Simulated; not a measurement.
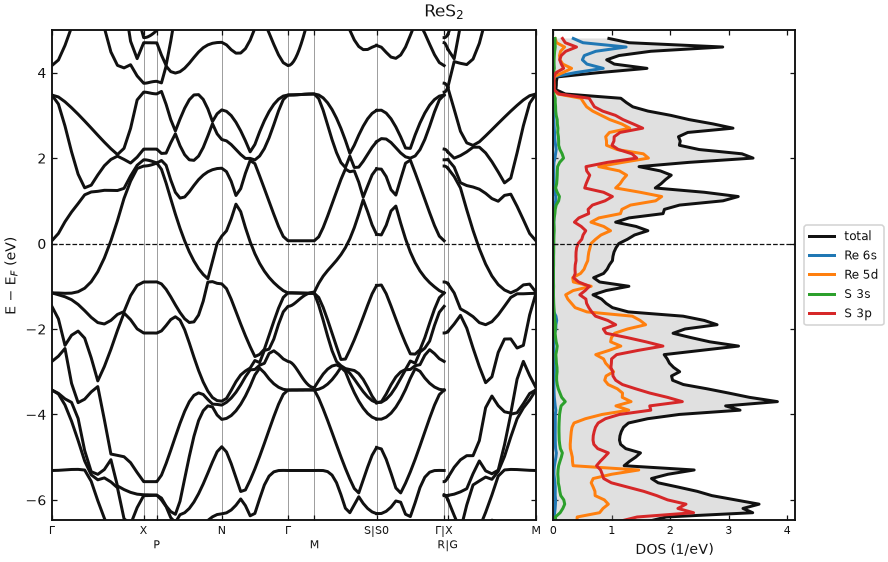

Band structure and density of states. Energies are counted from the Fermi level. The partial curves are projected on Löwdin-orthogonalised atomic shells.

System: ReS2, space group I4/mmm (No. 139), 3 atoms in the cell.

```
Re S
1.0
    -1.45413    1.45413    7.18990
     1.45413   -1.45413    7.18990
     1.45413    1.45413   -7.18990
Re S
1 2
Cartesian
  0.0000 0.0000 0.0000
  0.0000 0.0000 8.6521
  0.0000 0.0000 5.7277
```

Method: DFT PBE, scalar-relativistic, plane waves, PAW, no spin polarisation, 22×22×22 k mesh, 420 eV cutoff, Gaussian smearing of 0.1 eV.

Does this material conduct, going by its bands?

A metal: 1 band crosses the Fermi level along this path.

Which levels at M lie nearest to the Fermi level?

At M the nearest levels lie 1.14 eV below and 0.07 eV above the Fermi level.

What is the density of states at the Fermi level?

The density of states at the Fermi level is about 1.2 per eV and cell (mean within 0.25 eV), or 0.39 per atom.

What carries the states at the Fermi level?

By projected weight, the states within 0.3 eV of the Fermi level are Re 5d (60 %) and S 3p (40 %).

The structure is an invented one, so it need not be a known or stable phase. Spin-orbit coupling is left out, which matters for Re.

The PBE single point behind this (3 atoms in its input) took 5.3 min on one thread of Arm Neoverse N1, with a peak memory of 1.4 GiB. Command: `dft run input.yaml --threads 1 --pin off --max-ram 2560MiB --backend cpu --events-out ev --progress --plain --runs-dir out`. The host was shared, so the time is rough. The program was a development build.
